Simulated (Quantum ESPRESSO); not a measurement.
# Where the states of GaS monolayer lie

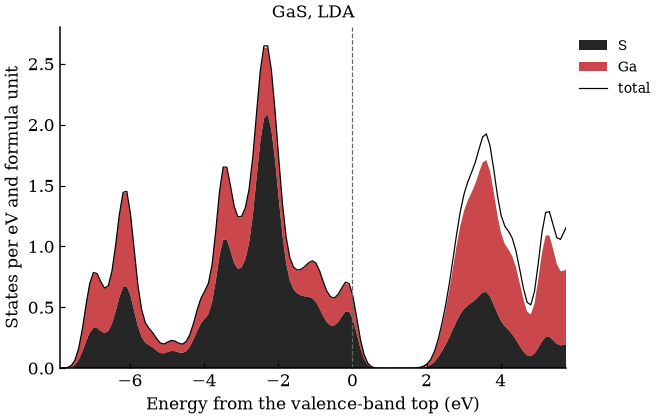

GaS monolayer; a = 3.604 Å in the plane. An LDA calculation by Quantum ESPRESSO (a plane-wave cutoff of 544 eV and 12 × 12 × 1 k-points). The curves are smoothed (Gaussian, σ = 0.18 eV). Zero is the top of the valence band.

The uppermost 1 eV of the filled states is mainly S 3p (62 %) with Ga 4p (27 %). A gap of 2.1 eV follows; the lowest empty states (up to 1.5 eV above the edge) are a mix of Ga 4p (35 %), S 3p (29 %) and Ga 4s (21 %). The highest peak of filled states in the plot, at about −2.3 eV, is mostly S 3p (77 %) with Ga 4p (18 %).

LDA as a rule gives too small a gap.

Measured cost of this study's runs, whether or not they are used above (LDA, GaS, 4 atoms, k-mesh 12×12×1, cutoff 544.2 eV), all on 4 MPI ranks of Arm Neoverse V1, shared host:

| program | run | wall time |
| --- | --- | --- |
| Quantum ESPRESSO's pw.x | SCF | 49 s |
| Quantum ESPRESSO's projwfc.x | projections | 1.2 s |

Each time is that of one step. Some steps read the files of earlier runs, which need not all be listed here.

[This study's Quantum ESPRESSO runs used version 7.5.]
